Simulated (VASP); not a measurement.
# Electronic density of states of BN

BN in the hexagonal space group P6₃/mmc; a = 2.503 Å and c = 6.794 Å. Computed with r²SCAN in VASP (13 × 13 × 4 k-points). The cell was relaxed with r²SCAN. Zero is the top of the valence band.

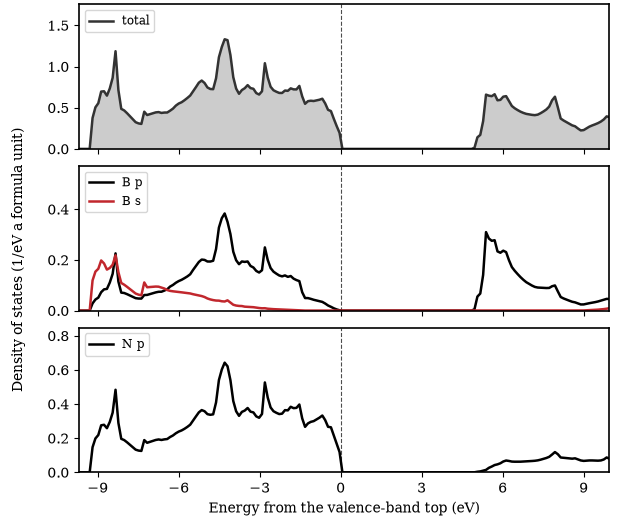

On the mesh of the run the filled and the empty states are 4.94 eV apart. A run along a band path gives 4.87 eV. The filled states reach without a break from zero down to about −9.2 eV and hold 6 electrons a formula unit; taken together they are mainly N p (about 45 %). The run's other 2 electrons a formula unit lie deeper. In the first eV above the gap the states are mainly B p (about 40 %). r²SCAN as a rule gives too small a gap, so the measured one is probably larger. The curves by orbital and the shares of the total count only what lies inside spheres round the atoms; the rest lies between them.

Run time: 43 s on 4 MPI ranks of Intel Xeon 6975P-C (Granite Rapids), shared host (VASP, SCF and DOS, r2SCAN, BN, 4 atoms, k-mesh 13×13×4, cutoff 520 eV).
